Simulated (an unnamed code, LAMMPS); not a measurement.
**What do other settings change for glassy 57SiO2-27Al2O3-16BaO (mol %) (149 atoms)?**

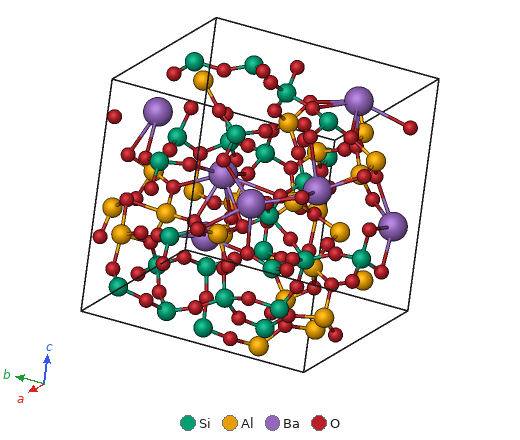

The cell (silicon teal, aluminium orange, barium purple, oxygen red). Bonds to atoms that aren't drawn are left out.

Density of this cell: 2.89 g/cm³. The cell holds 149 atoms: 25 Si, 24 Al, 7 Ba and 93 O. Cell: a = 12.979 Å, b = 12.979 Å, c = 12.979 Å, α = 90.0°, β = 90.0°, γ = 90.0°. 149 atoms (25 Si, 24 Al, 7 Ba, 93 O) placed at random at 2.88 g/cm³, melted at 4000 K for 10 ps at fixed volume with the Morse and Coulomb pair potential with partial charges (Pedone, Malavasi, Menziani, Cormack and Segre, J. Phys. Chem. B 110, 11780 (2006)). Quenched from 4000 K to 300 K at 25 K/ps and fixed volume, held 5 ps.

Geometry: as built.

Reference run: Kohn-Sham DFT, PBE, PAW (set soft_2), plane waves (unnamed code), cutoff 420 eV, Γ point, fixed occupations.

- r.m.s. force component: 1.166 eV/Å
- pressure: 3.119 GPa
- gap (highest filled to lowest empty level): 2.606 eV
- SCF cycles: 10
- time: 54 s on 4 threads of Arm Neoverse V2, shared host

Variants, in no order:
A. functional BLYP
B. functional LDA
C. dispersion D3(BJ)+ATM
D. functional RPBE

Q: Order the variants from the smallest to the largest r.m.s. change of the forces.

C, A, D, B.

```csv
variant,"Δ force, r.m.s. (meV/Å)",share of r.m.s. force (%)
C. dispersion D3(BJ)+ATM,11.7,1.01
A. functional BLYP,38.9,3.34
D. functional RPBE,60.3,5.17
B. functional LDA,150,12.8
```

[Logs are printed without paths, hosts, clocks, repeated set-up lines and the standing remarks that a program may print on its own settings, such as how far it seeks lower states.]

[Hosts, paths, dates, database ids (printed as entryN), source tags and the programs' standing remarks are cut or masked in the printed files.]
